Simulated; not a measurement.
**LiPH2 (triplet): correlated methods under varied settings at distance P1–H3 = 3.070 Å**

Aim: run LiPH2 (triplet) at one geometry under a spread of methods and options, and see what each costs and gives.

Computed with an electronic-structure code, Gaussian basis. Level: the settings change from run to run.

50 further runs of the same task are left out: 33 for a known fault of the program, 10 that didn't finish, 7 set aside as unsound or not needed.

### Step 1. The geometry

The geometry derives from a PBE0/def2-TZVP stationary point (not a proven minimum). One bond is set to the value named and the two fragments are kept rigid.

4 atoms, charge 0, spin multiplicity 3.

Atoms are counted from 1 here; the program's logs count them from 0.

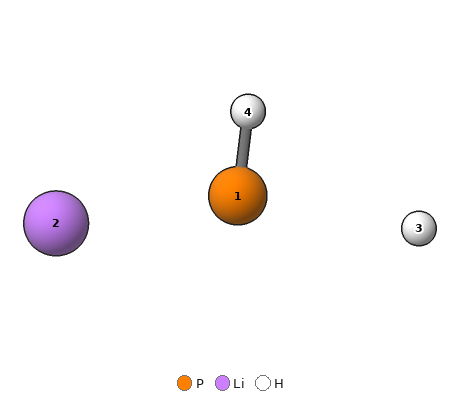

The structure; phosphorus orange, lithium purple, hydrogen white; atoms are numbered from 1 in the order of the file.

Coordinates:

```csv
atom,x (Å),y (Å),z (Å)
P1,0.0000,0.0135,0.4499
Li2,0.0000,-0.0149,-2.6165
H3,0.0000,1.0376,3.3441
H4,0.0000,-1.3499,0.8477
```

### Step 2. HF/def2-mTZVP

Input file in.yaml:

```yaml
crystal:
  periodic: [false, false, false]
  atoms:
    - {symbol: P, position_ang: [0.000000, 0.013505, 0.449926]}
    - {symbol: Li, position_ang: [0.000000, -0.014924, -2.616478]}
    - {symbol: H, position_ang: [0.000000, 1.037634, 3.344068]}
    - {symbol: H, position_ang: [0.000000, -1.349861, 0.847721]}
basis:
  gaussian: {orbitals: def2-mTZVP}
magnetization: {spin_polarized: false, initial_magnetization: 2}
hamiltonian: {xc: hf}
accuracy: high
output: {forces: true, orbitals: {seedname: orbitals}}
```

Run with:

```
$ dft run in.yaml --threads 1 --pin off --events-out ev --progress --plain --max-ram 2393MiB
```

Standard output:

```text
Functional definition: HF
  name "HF"
  cite "Fock, Z. Phys. 61, 126 (1930) doi:10.1007/BF01340294"
  parent pbe
  exchange = exact_x
  correlation = 0
637 factors; integrals over basis functions are off by at most 7.3e-9 eV
mean field evaluation 1: about -9500.9689 eV, gradient 8.0e0 eV
mean field evaluation 2: about -9501.0021 eV, gradient 8.1e0 eV
mean field evaluation 4: about -9502.4755 eV, gradient 2.6e0 eV
mean field evaluation 8: about -9502.6429 eV, gradient 3.3e-1 eV
mean field evaluation 16: about -9502.6455 eV, gradient 9.9e-9 eV
mean field evaluation 32: about -9502.6333 eV, gradient 5.2e-1 eV
mean field evaluation 64: about -9500.6589 eV, gradient 1.1e1 eV
mean field evaluation 96: about -9500.6046 eV, gradient 7.7e-3 eV
mean field -9502.64545785 eV, -349.2157794515 hartree, gradient 2.7e-8 eV, S^2 2.000000; 4 other end points of the search recorded, 0 dependent functions left out
the calculation of the forces begins
reference -9502.64545785 eV, -349.2157794515 hartree; 11, 9 occupied and 25, 27 virtual orbitals, 637 factors
Total energy: -9502.64545785 eV, -349.2157794515 hartree
Atom 0 at     0.000000     0.013505     0.449926 Å, force    -0.000000     0.115697    -1.207591 eV/Å
Atom 1 at     0.000000    -0.014924    -2.616478 Å, force    -0.000000    -0.092489     1.348521 eV/Å
Atom 2 at     0.000000     1.037634     3.344068 Å, force    -0.000000     0.023049     0.074603 eV/Å
Atom 3 at     0.000000    -1.349861     0.847721 Å, force    -0.000000    -0.046257    -0.215533 eV/Å
Dipole moment:     0.000000    -0.080092    -1.947971 e Å
```

Run time: 0.69 s. Hardware: 1 thread of Arm Neoverse V1, shared host.

### Step 3. CCSDT on ROHF/6-31G

Changes to in.yaml since step 2:

```diff
@@ -8,6 +8,6 @@
 basis:
-  gaussian: {orbitals: def2-mTZVP}
+  gaussian: {orbitals: 6-31G}
 magnetization: {spin_polarized: false, initial_magnetization: 2}
-hamiltonian: {xc: hf}
+correlation: {method: ccsdt, electrons: outside_noble_gas, diis_vectors: 12}
 accuracy: high
-output: {forces: true, orbitals: {seedname: orbitals}}
+output: {forces: true}
```

Same command.

Standard output:

```text
Functional definition: HF
  name "HF"
  cite "Fock, Z. Phys. 61, 126 (1930) doi:10.1007/BF01340294"
  parent pbe
  exchange = exact_x
  correlation = 0
561 factors; integrals over basis functions are off by at most 3.8e-9 eV
mean field evaluation 1: about -9499.8499 eV, gradient 7.7e0 eV
mean field evaluation 2: about -9499.8782 eV, gradient 7.8e0 eV
mean field evaluation 4: about -9500.8054 eV, gradient 3.8e0 eV
mean field evaluation 8: about -9501.4693 eV, gradient 1.6e0 eV
mean field evaluation 16: about -9501.5501 eV, gradient 1.3e-7 eV
mean field evaluation 32: about -9500.5726 eV, gradient 4.2e0 eV
mean field evaluation 64: about -9501.4829 eV, gradient 6.8e-1 eV
mean field evaluation 96: about -9500.6942 eV, gradient 1.7e0 eV
mean field evaluation 128: about -9499.4655 eV, gradient 1.0e-3 eV
mean field evaluation 160: about -9498.1288 eV, gradient 1.6e0 eV
mean field evaluation 192: about -9497.7663 eV, gradient 7.7e-2 eV
mean field evaluation 224: about -9492.8028 eV, gradient 1.0e1 eV
mean field evaluation 256: about -9500.7346 eV, gradient 6.4e-3 eV
mean field evaluation 288: about -9492.1130 eV, gradient 2.9e0 eV
mean field evaluation 320: about -9497.9355 eV, gradient 4.2e-1 eV
mean field evaluation 352: about -9497.7642 eV, gradient 4.1e-1 eV
mean field evaluation 384: about -9493.5450 eV, gradient 1.8e1 eV
mean field evaluation 416: about -9496.5143 eV, gradient 2.4e-2 eV
mean field evaluation 448: about -9501.5499 eV, gradient 1.0e-1 eV
mean field evaluation 480: about -9498.0084 eV, gradient 1.2e0 eV
mean field evaluation 512: about -9497.7663 eV, gradient 9.4e-4 eV
mean field -9501.55010275 eV, -349.1755258939 hartree, gradient 1.8e-8 eV, S^2 2.000000; 9 other end points of the search recorded, 0 dependent functions left out
mean field evaluation 544: about -9501.1145 eV, gradient 3.4e0 eV
mean field evaluation 576: about -9496.1248 eV, gradient 1.1e1 eV
mean field evaluation 608: about -9501.2694 eV, gradient 5.3e-4 eV
mean field evaluation 640: about -9500.3951 eV, gradient 6.3e-1 eV
determinant -9501.55010275 eV, -349.1755258939 hartree, with singles and doubles -9503.37958725 eV, -349.2427582092 hartree
determinant -9500.73455417 eV, -349.1455550367 hartree, with singles and doubles -9502.42416385 eV, -349.2076470471 hartree
determinant -9499.46547227 eV, -349.0989171370 hartree, with singles and doubles -9501.05074968 eV, -349.1571750073 hartree
determinant -9498.59092307 eV, -349.0667780466 hartree, with singles and doubles -9500.33436047 eV, -349.1308481893 hartree
6 core orbitals not correlated: weight in the atoms' cores, before any rotation towards them, 1.000 or more for the frozen orbitals, at most 0.000 for the correlated occupied ones
reference -9501.55010275 eV, -349.1755258939 hartree; 5, 3 occupied and 15, 17 virtual orbitals, 561 factors
second order -1.32911734 eV of doubles, -0.02167567 eV of singles
cycle   1  -1.62071872 eV  change   -2.7e-1 eV  update   7.7e-2
cycle   2  -1.76759510 eV  change   -1.5e-1 eV  update   4.2e-2
cycle   3  -1.86370966 eV  change   -9.6e-2 eV  update   3.3e-2
cycle   4  -1.87649378 eV  change   -1.3e-2 eV  update   1.7e-2
cycle   5  -1.87617234 eV  change    3.2e-4 eV  update   1.2e-2
cycle   6  -1.87997271 eV  change   -3.8e-3 eV  update   7.4e-3
cycle   7  -1.88334168 eV  change   -3.4e-3 eV  update   5.5e-3
cycle   8  -1.88613603 eV  change   -2.8e-3 eV  update   4.2e-3
cycle   9  -1.88972058 eV  change   -3.6e-3 eV  update   3.4e-3
cycle  10  -1.89195949 eV  change   -2.2e-3 eV  update   2.6e-3
cycle  11  -1.89225211 eV  change   -2.9e-4 eV  update   1.6e-3
cycle  12  -1.89282860 eV  change   -5.8e-4 eV  update   1.1e-3
cycle  13  -1.89323296 eV  change   -4.0e-4 eV  update   7.9e-4
cycle  14  -1.89309613 eV  change    1.4e-4 eV  update   6.5e-4
cycle  15  -1.89298749 eV  change    1.1e-4 eV  update   5.6e-4
cycle  16  -1.89301561 eV  change   -2.8e-5 eV  update   4.6e-4
cycle  17  -1.89319577 eV  change   -1.8e-4 eV  update   3.4e-4
cycle  18  -1.89358322 eV  change   -3.9e-4 eV  update   2.0e-4
cycle  19  -1.89362507 eV  change   -4.2e-5 eV  update   1.0e-4
cycle  20  -1.89360032 eV  change    2.5e-5 eV  update   6.2e-5
cycle  21  -1.89357263 eV  change    2.8e-5 eV  update   4.3e-5
cycle  22  -1.89356329 eV  change    9.3e-6 eV  update   2.5e-5
cycle  23  -1.89356299 eV  change    3.0e-7 eV  update   1.7e-5
cycle  24  -1.89356864 eV  change   -5.7e-6 eV  update   1.1e-5
cycle  25  -1.89357244 eV  change   -3.8e-6 eV  update   7.7e-6
cycle  26  -1.89357319 eV  change   -7.5e-7 eV  update   6.0e-6
cycle  27  -1.89357353 eV  change   -3.4e-7 eV  update   4.1e-6
cycle  28  -1.89357658 eV  change   -3.0e-6 eV  update   2.9e-6
cycle  29  -1.89357859 eV  change   -2.0e-6 eV  update   2.1e-6
cycle  30  -1.89357988 eV  change   -1.3e-6 eV  update   1.5e-6
cycle  31  -1.89358015 eV  change   -2.7e-7 eV  update   1.0e-6
cycle  32  -1.89358017 eV  change   -1.2e-8 eV  update   7.8e-7
cycle  33  -1.89358030 eV  change   -1.4e-7 eV  update   6.7e-7
cycle  34  -1.89358061 eV  change   -3.1e-7 eV  update   5.6e-7
cycle  35  -1.89358086 eV  change   -2.5e-7 eV  update   4.6e-7
cycle  36  -1.89358100 eV  change   -1.4e-7 eV  update   3.8e-7
cycle  37  -1.89358107 eV  change   -6.9e-8 eV  update   2.9e-7
cycle  38  -1.89358105 eV  change    1.7e-8 eV  update   2.1e-7
cycle  39  -1.89358104 eV  change    1.3e-8 eV  update   1.5e-7
cycle  40  -1.89358105 eV  change   -8.7e-9 eV  update   1.1e-7
cycle  41  -1.89358111 eV  change   -6.4e-8 eV  update   6.8e-8
cycle  42  -1.89358111 eV  change    3.2e-9 eV  update   4.9e-8
cycle  43  -1.89358112 eV  change   -9.0e-9 eV  update   3.9e-8
cycle  44  -1.89358113 eV  change   -9.4e-9 eV  update   2.7e-8
cycle  45  -1.89358114 eV  change   -8.9e-9 eV  update   1.9e-8
cycle  46  -1.89358114 eV  change  -9.0e-10 eV  update   1.0e-8
cycle  47  -1.89358113 eV  change    3.1e-9 eV  update   7.0e-9
cycle  48  -1.89358113 eV  change    3.2e-9 eV  update   4.1e-9
cycle  49  -1.89358113 eV  change    1.7e-9 eV  update   2.9e-9
cycle  50  -1.89358113 eV  change  -9.7e-11 eV  update   1.9e-9
cycle  51  -1.89358113 eV  change  -3.1e-10 eV  update   1.4e-9
cycle  52  -1.89358113 eV  change  -4.6e-10 eV  update  8.8e-10
the calculation of the forces begins
Total energy: -9503.44368388 eV, -349.2451137170 hartree
Atom 0 at     0.000000     0.013505     0.449926 Å, force    -0.000000     1.212613    -1.117257 eV/Å
Atom 1 at     0.000000    -0.014924    -2.616478 Å, force     0.000000    -0.082371     0.964343 eV/Å
Atom 2 at     0.000000     1.037634     3.344068 Å, force     0.000000     0.005369     0.021895 eV/Å
Atom 3 at     0.000000    -1.349861     0.847721 Å, force     0.000000    -1.135611     0.131019 eV/Å
Dipole moment:     0.000000    -0.042263    -1.409589 e Å
```

Wall time 16 s (1 thread of Arm Neoverse V1, shared host).

From the report: correlation -1.8936 eV; T1 0.045; largest double amplitude 0.11.

### Step 4. CASCI(4,6)/6-31G

Changes to in.yaml since step 3:

```diff
@@ -8,6 +8,5 @@
 basis:
-  gaussian: {orbitals: 6-31G}
+  gaussian: {orbitals: 6-31G, point_charges: [{charge: 1.00, position_ang: [3.052, 0.406, -0.253]}]}
 magnetization: {spin_polarized: false, initial_magnetization: 2}
-correlation: {method: ccsdt, electrons: outside_noble_gas, diis_vectors: 12}
-accuracy: high
-output: {forces: true}
+correlation: {active_space: {window: {electrons: 4, orbitals: 6}, fixed_orbitals: true, states: [{multiplicity: 3, weights: [0.5, 1, 0.5]}, {multiplicity: 5, weights: [1]}]}}
+scf: {lower_state_search: off}
```

Launched as before.

Standard output:

```text
Functional definition: HF
  name "HF"
  cite "Fock, Z. Phys. 61, 126 (1930) doi:10.1007/BF01340294"
  parent pbe
  exchange = exact_x
  correlation = 0
these checks for a lower state are left out or cut short: stability, starts, cluster_reference, orbital_swaps, neighbouring_geometries, increment
530 factors; integrals over basis functions are off by at most 2.2e-7 eV
mean field evaluation 1: about -9501.2212 eV, gradient 8.8e0 eV
mean field evaluation 2: about -9501.2603 eV, gradient 8.9e0 eV
mean field evaluation 4: about -9502.1129 eV, gradient 3.9e0 eV
mean field evaluation 8: about -9502.5392 eV, gradient 6.3e-1 eV
mean field evaluation 16: about -9502.5635 eV, gradient 2.1e-3 eV
mean field -9502.56346948 eV, -349.2127664347 hartree, gradient 7.3e-6 eV, S^2 2.000000; 0 other end points of the search recorded, 0 dependent functions left out
reference -9502.56346948 eV, -349.2127664347 hartree; 11, 9 occupied and 15, 17 virtual orbitals, 530 factors
state -9502.65864450 eV, -349.2162640521 hartree
state -9502.19103410 eV, -349.1990796867 hartree
state -9500.76585777 eV, -349.1467054225 hartree
state -9500.57938164 eV, -349.1398525514 hartree
Total energy: -9501.49422229 eV, -349.1734723251 hartree
Checks for a lower state left out: stability, starts, cluster_reference, orbital_swaps, neighbouring_geometries, increment
```

Wall time 0.21 s (1 thread of Arm Neoverse V1, shared host).

From the report: 225 determinants; active occupations (of the averaged states) 1.33, 1.18, 0.98, 0.50, 0.01, 0.00.

### Step 5. NEVPT4(SD)(4,3)/def2-SVP

Input file in.yaml:

```yaml
crystal:
  periodic: [false, false, false]
  atoms:
    - {symbol: P, position_ang: [0.000000, 0.013505, 0.449926]}
    - {symbol: Li, position_ang: [0.000000, -0.014924, -2.616478]}
    - {symbol: H, position_ang: [0.000000, 1.037634, 3.344068]}
    - {symbol: H, position_ang: [0.000000, -1.349861, 0.847721]}
basis:
  gaussian: {orbitals: def2-SVP}
magnetization: {spin_polarized: false, initial_magnetization: 2}
correlation: {method: fic_nevpt4_sd, electrons: outside_noble_gas, active_space: {window: {electrons: 4, orbitals: 3}}}
accuracy: high
scf: {lower_state_search: off}
```

Launched as before.

Standard output:

```text
Functional definition: HF
  name "HF"
  cite "Fock, Z. Phys. 61, 126 (1930) doi:10.1007/BF01340294"
  parent pbe
  exchange = exact_x
  correlation = 0
these checks for a lower state are left out or cut short: stability, starts, cluster_reference, orbital_swaps, neighbouring_geometries, increment
725 factors; integrals over basis functions are off by at most 3.9e-9 eV
mean field evaluation 1: about -9497.7167 eV, gradient 8.0e0 eV
mean field evaluation 2: about -9497.7531 eV, gradient 8.0e0 eV
mean field evaluation 4: about -9499.2252 eV, gradient 3.3e0 eV
mean field evaluation 8: about -9499.5040 eV, gradient 1.0e0 eV
mean field evaluation 16: about -9499.5212 eV, gradient 2.6e-5 eV
mean field -9499.52119098 eV, -349.1009647617 hartree, gradient 2.3e-8 eV, S^2 2.000000; 0 other end points of the search recorded, 0 dependent functions left out
reference -9499.52119098 eV, -349.1009647617 hartree; 11, 9 occupied and 26, 28 virtual orbitals, 725 factors
state -9499.52119098 eV, -349.1009647617 hartree
state -9499.52119098 eV, -349.1009647617 hartree; corrected -9503.11258503 eV, -349.2329460586 hartree
WARN: 1 active orbitals are nearly empty or full. The corrections depend on them more than the energy does, and are more stable in an active space without them
Total energy: -9503.11258503 eV, -349.2329460586 hartree
Checks for a lower state left out: stability, starts, cluster_reference, orbital_swaps, neighbouring_geometries, increment
```

Run time: 0.66 s. Hardware: 1 thread of Arm Neoverse V1, shared host.

From the report: 4 determinants; active occupations 2.00, 1.00, 1.00. The report marks this result as in doubt.

### Step 6. CCSD on UHF/6-31G*

Input file in.yaml:

```yaml
crystal:
  periodic: [false, false, false]
  atoms:
    - {symbol: P, position_ang: [0.000000, 0.013505, 0.449926]}
    - {symbol: Li, position_ang: [0.000000, -0.014924, -2.616478]}
    - {symbol: H, position_ang: [0.000000, 1.037634, 3.344068]}
    - {symbol: H, position_ang: [0.000000, -1.349861, 0.847721]}
basis:
  gaussian: {orbitals: "6-31G*", fitting: {mean_field: def2-universal-jkfit}}
magnetization: {spin_polarized: true, initial_magnetization: 2}
correlation: {method: ccsd, electrons: all}
```

Launched as before.

Standard output:

```text
Functional definition: HF
  name "HF"
  cite "Fock, Z. Phys. 61, 126 (1930) doi:10.1007/BF01340294"
  parent pbe
  exchange = exact_x
  correlation = 0
215 factors; integrals over basis functions are off by at most 2.9e-1 eV
mean field evaluation 1: about -9500.3140 eV, gradient 7.8e0 eV
mean field evaluation 2: about -9501.6463 eV, gradient 3.8e0 eV
mean field evaluation 4: about -9502.1606 eV, gradient 7.0e-1 eV
mean field evaluation 8: about -9502.1964 eV, gradient 2.5e-1 eV
mean field evaluation 16: about -9502.2446 eV, gradient 7.5e-3 eV
mean field evaluation 32: about -9502.2298 eV, gradient 1.9e-1 eV
mean field evaluation 64: about -9501.1662 eV, gradient 2.5e-1 eV
mean field evaluation 96: about -9502.2430 eV, gradient 1.2e-1 eV
mean field evaluation 128: about -9501.0025 eV, gradient 6.1e0 eV
mean field evaluation 160: about -9502.1339 eV, gradient 2.7e-1 eV
mean field evaluation 192: about -9501.3085 eV, gradient 6.5e-3 eV
mean field evaluation 224: about -9501.6795 eV, gradient 1.5e0 eV
mean field evaluation 256: about -9500.9386 eV, gradient 5.0e-1 eV
mean field evaluation 288: about -9500.0111 eV, gradient 1.1e-2 eV
mean field evaluation 320: about -9501.0848 eV, gradient 2.0e0 eV
mean field evaluation 352: about -9499.9651 eV, gradient 1.1e0 eV
mean field evaluation 384: about -9499.1156 eV, gradient 5.6e-2 eV
mean field evaluation 416: about -9500.7089 eV, gradient 3.0e0 eV
mean field evaluation 448: about -9501.2749 eV, gradient 1.1e0 eV
mean field evaluation 480: about -9500.6380 eV, gradient 2.0e0 eV
mean field evaluation 512: about -9500.0111 eV, gradient 2.8e-3 eV
mean field evaluation 544: about -9492.2017 eV, gradient 5.7e0 eV
mean field evaluation 576: about -9498.3211 eV, gradient 2.8e-3 eV
mean field evaluation 608: about -9498.2420 eV, gradient 2.8e0 eV
mean field evaluation 640: about -9502.2446 eV, gradient 1.8e-3 eV
mean field evaluation 672: about -9500.9825 eV, gradient 3.2e0 eV
mean field evaluation 704: about -9499.6276 eV, gradient 8.0e-1 eV
mean field evaluation 736: about -9498.5666 eV, gradient 6.7e-1 eV
mean field -9502.24458007 eV, -349.2010474648 hartree, gradient 7.3e-6 eV, S^2 2.466363; 23 other end points of the search recorded, 0 dependent functions left out
determinant -9502.24458007 eV, -349.2010474648 hartree, with singles and doubles -9505.58164060 eV, -349.3236821774 hartree
determinant -9501.86792006 eV, -349.1872054650 hartree, with singles and doubles -9504.70412021 eV, -349.2914338980 hartree
determinant -9501.30848912 eV, -349.1666467569 hartree, with singles and doubles -9504.65715320 eV, -349.2897078921 hartree
determinant -9501.16879794 eV, -349.1615132008 hartree, with singles and doubles -9504.10680895 eV, -349.2694831140 hartree
determinant -9500.95197258 eV, -349.1535450156 hartree, with singles and doubles -9504.25992129 eV, -349.2751098888 hartree
determinant -9500.06360706 eV, -349.1208981849 hartree, with singles and doubles -9502.92609773 eV, -349.2260927770 hartree
determinant -9500.01107107 eV, -349.1189675229 hartree, with singles and doubles -9503.34622378 eV, -349.2415321244 hartree
determinant -9499.88629443 eV, -349.1143820661 hartree, with singles and doubles -9504.41268311 eV, -349.2807237820 hartree
determinant -9499.65595465 eV, -349.1059172353 hartree, with singles and doubles -9502.53644031 eV, -349.2117731307 hartree
determinant -9499.64686858 eV, -349.1055833284 hartree, with singles and doubles -9502.59848043 eV, -349.2140530631 hartree
determinant -9499.11672019 eV, -349.0861007345 hartree, with singles and doubles -9502.63347784 eV, -349.2153391942 hartree
determinant -9502.24458007 eV, -349.2010474648 hartree, with singles and doubles -9505.59405564 eV, -349.3241384218 hartree
determinant -9501.86792006 eV, -349.1872054650 hartree, with singles and doubles -9504.70914793 eV, -349.2916186631 hartree
determinant -9501.30848912 eV, -349.1666467569 hartree, with singles and doubles -9504.66182723 eV, -349.2898796594 hartree
determinant -9501.16879794 eV, -349.1615132008 hartree, with singles and doubles -9504.10653754 eV, -349.2694731397 hartree
determinant -9500.95197258 eV, -349.1535450156 hartree, with singles and doubles -9504.27042198 eV, -349.2754957819 hartree
reference -9502.24458007 eV, -349.2010474648 hartree; 11, 9 occupied and 27, 29 virtual orbitals, 215 factors
second order -2.60696760 eV of doubles, -0.00000000 eV of singles
cycle   1  -3.35185984 eV  change   -2.4e-3 eV  update   6.9e-3
cycle   2  -3.36000519 eV  change   -8.1e-3 eV  update   5.8e-3
cycle   3  -3.36257057 eV  change   -2.6e-3 eV  update   3.3e-3
cycle   4  -3.36592991 eV  change   -3.4e-3 eV  update   2.2e-3
cycle   5  -3.36908583 eV  change   -3.2e-3 eV  update   1.2e-3
cycle   6  -3.37129703 eV  change   -2.2e-3 eV  update   7.7e-4
cycle   7  -3.37141503 eV  change   -1.2e-4 eV  update   5.7e-4
cycle   8  -3.37123859 eV  change    1.8e-4 eV  update   4.5e-4
cycle   9  -3.37128328 eV  change   -4.5e-5 eV  update   3.2e-4
cycle  10  -3.37137234 eV  change   -8.9e-5 eV  update   1.7e-4
cycle  11  -3.37135713 eV  change    1.5e-5 eV  update   1.0e-4
cycle  12  -3.37131413 eV  change    4.3e-5 eV  update   5.4e-5
cycle  13  -3.37128959 eV  change    2.5e-5 eV  update   2.5e-5
cycle  14  -3.37128628 eV  change    3.3e-6 eV  update   9.4e-6
Total energy: -9505.61586635 eV, -349.3249399504 hartree
```

It took 8.5 s on 1 thread of Arm Neoverse V1, shared host.

From the report: ⟨S²⟩ of the determinant 2.466 (pure triplet: 2.00); correlation -3.3713 eV; T1 0.057; largest double amplitude 0.08.

### Step 7. The runs in one table

Where basis and cores are those of an earlier FCI/6-31G run (-9503.4459 eV), and the state is the same kind, the miss against it is given. † marks a result that the program doubts.

```csv
level,correlated,functions,energy (eV),from FCI (meV),time
HF/def2-mTZVP,,36,-9502.6455,,0.69 s
CCSDT on ROHF/6-31G,outside noble gas,26,-9503.4437,2.2,16 s
"CASCI(4,6)/6-31G (mean of several states, beside a point charge)",,26,-9501.4942,,0.21 s
"NEVPT4(SD)(4,3)/def2-SVP †",outside noble gas,37,-9503.1126,,0.66 s
CCSD on UHF/6-31G*,all,38,-9505.6159,,8.5 s
```

### Step 8. Results

| quantity | value |
| --- | --- |
| runs | 5 |
| quickest | CASCI(4,6)/6-31G (mean of several states, beside a point charge), 0.21 s |
| slowest | CCSDT on ROHF/6-31G, 16 s |

Total energies in different bases, with other cores or another treatment of relativity can't be set against each other. CCSDT on ROHF/6-31G took 76 times as long as CASCI(4,6)/6-31G (mean of several states, beside a point charge); the jobs differ in more than the method.
